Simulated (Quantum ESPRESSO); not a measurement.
# The K edge of K

K (space group Im3̄m, No. 229); a = 5.225 Å. Quantum ESPRESSO's XSpectra gave the spectrum, with LDA and dipole transitions into the empty bands. One of the 4 atoms of the repeated cell carries a core hole, and the excited electron sits in the lowest empty state. The lines are broadened by a Lorentzian of 0.4 eV half width that widens to 1.75 eV at 25 eV.

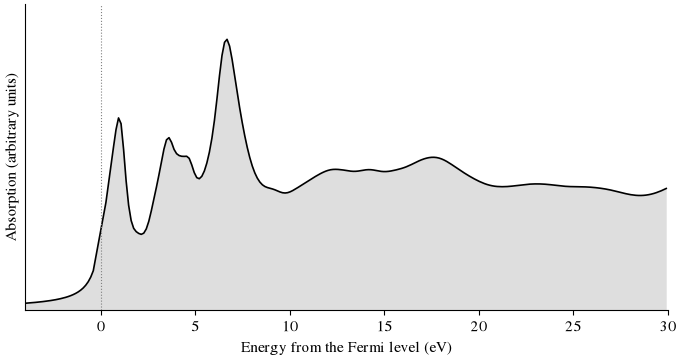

The strongest maximum lies 6.7 eV above the Fermi level; further maxima stand at 1.0 eV, 3.6 eV, 17.6 eV and 23.1 eV (71 %, 64 %, 56 % and 47 % of its height). The holes repeat every 7.4 Å, close enough that they may still act on each other.

Values given without a source come from calculations.

What the underlying runs cost (LDA, K, cutoff 46 Ry), all on 4 MPI ranks of Arm Neoverse V1, shared host:

| program | run | atoms | k-mesh | core hole | wall time |
| --- | --- | --- | --- | --- | --- |
| Quantum ESPRESSO's pw.x | SCF | 1 | 7×7×7 | – | 3.7 s |
| Quantum ESPRESSO's pw.x | SCF | 4 | 5×5×5 | XCH | 18 s |
| Quantum ESPRESSO's xspectra.x | absorption spectrum | 4 | 6×6×6 | XCH | 3.4 min |

Each time is that of one step. Some steps read the files of earlier runs, which need not all be listed here.

[This study's Quantum ESPRESSO runs used version 7.5.]
